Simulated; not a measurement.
# BN: electron bands by PBE and r²SCAN

BN (space group P6₃/mmc, No. 194), with a = 2.512 Å and c = 8.495 Å. The same cell and path were run with PBE and r²SCAN. Each set has its zero at its own valence-band top.

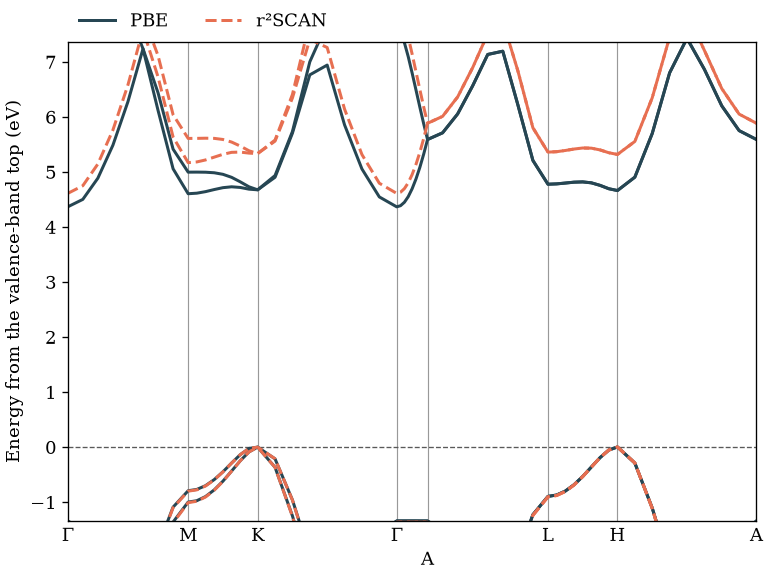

| functional | gap on the path (eV) | smallest vertical gap (eV) | valence top | conduction bottom |
| --- | --- | --- | --- | --- |
| PBE | 4.36 | 4.66 | H | Γ |
| r²SCAN | 4.61 | 5.32 | H | Γ |

r²SCAN gives the widest gap on this path, 4.61 eV, and PBE the narrowest, 4.36 eV: 0.25 eV apart. Both band edges stay at the same points.

Values given without a source come from calculations.

Measured cost of the runs behind these results (BN, 4 atoms, k-mesh 12×12×4), all on 2 threads of Arm Neoverse V1, shared host:

| run | level | cutoff | dense mesh | wall time |
| --- | --- | --- | --- | --- |
| cell relaxation | PBE | 420 eV | – | 17 s |
| SCF, dense-mesh levels and bands, from a saved state | PBE | 420 eV | 27×27×8 | 6.1 s |
| SCF | r2SCAN | 500 eV | – | 3 s |
| SCF, dense-mesh levels and bands, from a saved state | r2SCAN | 500 eV | 24×24×6 | 8.4 s |
